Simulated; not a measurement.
In doubt: masses and optical values from hybrid runs of this build are listed as unsure (in some of the runs), which bears on the screening that GW takes from such a start.

The crystal is BaH2 (Pnma).

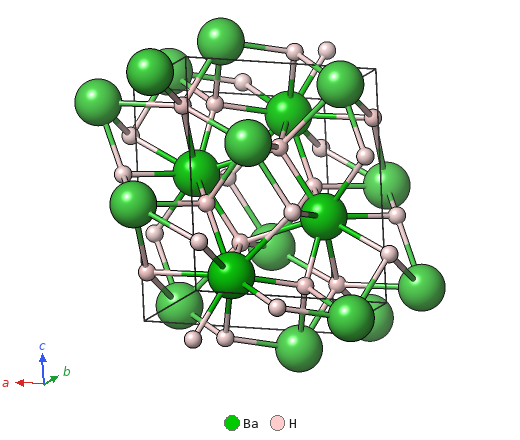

The structure (barium green, hydrogen pink). Some periodic images of atoms are drawn too.

Symmetry: Pnma, No. 62, orthorhombic system. Conventional cell: a = 6.792 Å, b = 4.168 Å, c = 7.858 Å, α = 90.00°, β = 90.00°, γ = 90.00°. Nearest to Ba lie 9 H at 2.50 to 3.00 Å. Nearest to H lie 5 Ba at 2.68 to 3.00 Å. Nearest to H lie 4 Ba at 2.50 to 2.68 Å. Farther neighbours are not listed.

```xyz
12
Lattice="6.7920 0.0000 0.0000 0.0000 4.1680 0.0000 0.0000 0.0000 7.8580" Properties=species:S:1:pos:R:3 pbc="T T T"
Ba    1.7679    1.0420    6.9829
Ba    1.6281    3.1260    3.0539
Ba    5.1639    1.0420    4.8041
Ba    5.0241    3.1260    0.8751
H     0.2921    1.0420    1.3673
H     3.1039    3.1260    5.2963
H     3.6881    1.0420    2.5617
H     6.4999    3.1260    6.4907
H     4.3876    1.0420    7.1783
H     5.8004    3.1260    3.2493
H     0.9916    1.0420    4.6087
H     2.4044    3.1260    0.6797
```

The cell and positions come from the Crystallography Open Database and are kept as given unless a step says otherwise. Spin-orbit coupling is left out unless a run names it.

Gaps computed with an electronic-structure code without a self-energy: HSE06 3.90 eV, r2SCAN 3.36 eV and PBE0 4.61 eV.

Q: What gap should G0W0 on HSE06 give (2×4×2 mesh, 1022 empty bands, screening to 160 eV, PAW set soft_1 files)?

About 5.26 eV: on its mesh the run moves the gap from 4.05 eV by +1.21 eV. Among the scalar-relativistic levels given, PBE0 is nearest (−0.65 eV). Bands and cutoff are finite, so the gap is not at the basis limit. The miss can reach some tenths of an eV and take either sign; the mesh is an error of its own. The 2×4×2 mesh is coarse for this cell (its supercell is 14 Å along the shortest edge). The RPA ε∞ on it, from the HSE06 start, is 3.17, 3.31 and 3.41; such meshes misread the long-range screening, most where the gap is narrow. The many-body steps are scalar-relativistic: spin-orbit coupling is not in them.

Measured cost of this study's runs, whether or not they are used above (BaH2, 12 atoms), all on 1 × NVIDIA H100 80GB HBM3 (shared by up to 6 runs) with 3 threads of AMD EPYC 7R13 (Zen 3), shared host:

| run | level | k-mesh | cutoff | empty bands | screening cutoff | frequencies | wall time |
| --- | --- | --- | --- | --- | --- | --- | --- |
| SCF and bands | HSE06 | 2×4×2 | 420 eV | – | – | – | 30 s |
| SCF and bands | r2SCAN | 4×6×4 | 500 eV | – | – | – | 16 s |
| G0W0 | HSE06 | 2×4×2 | 420 eV | 1022 | 160 eV | contour deformation | 2.8 min |
| SCF and bands | PBE0 | 2×4×2 | 420 eV | – | – | – | 31 s |

[Paths, hosts, dates, memory and timing lines, banners, echoed tables and standing remarks are left out of the program output.]

[Logs are printed without paths, hosts, clocks, repeated set-up lines and the standing remarks that a program may print on its own settings, such as how far it seeks lower states.]

[Runs of the session that timed out or met a known fault of the program may be left out.]

[Cells called generated may have been cut or substituted from an entry of the Crystallography Open Database or the Materials Project.]

[Hosts, paths, dates, database ids (printed as entryN), source tags and the programs' standing remarks are cut or masked in the printed files.]
